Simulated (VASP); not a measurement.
# Which axis? Three views of BaNi₂As₂

BaNi₂As₂, tetragonal, space group I4/mmm (No. 139), a = 4.109 Å and c = 11.982 Å. The picture shows the structure after relaxing cell and atoms with r²SCAN in VASP.

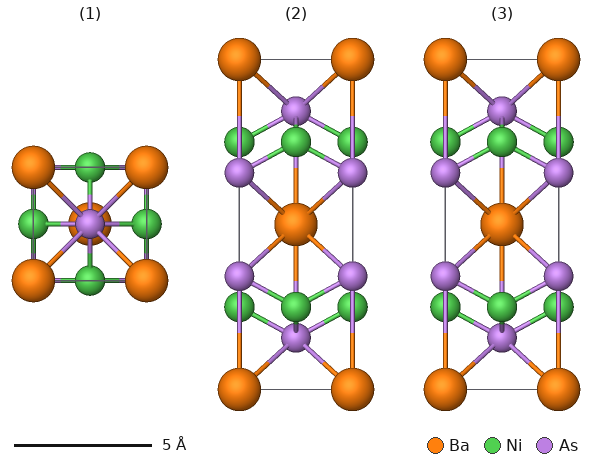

## Exercises

1. Which panel looks down c?

## Answers

1. Panel (1). Down c the outline of a tetragonal cell is a square, 4.11 Å on a side. The other two show rectangles of 4.11 by 11.98 Å.

Atoms that lie behind one another merge in such a view: the 27 balls drawn show at 17 places down a, 17 places down b and 9 places down c.

Measured cost: 23 min on 8 MPI ranks of Intel Xeon 6975P-C (Granite Rapids), shared host (VASP, cell relaxation, r2SCAN, spin-polarised, BaNi2As2, 5 atoms, k-mesh 10×10×10, cutoff 450 eV).
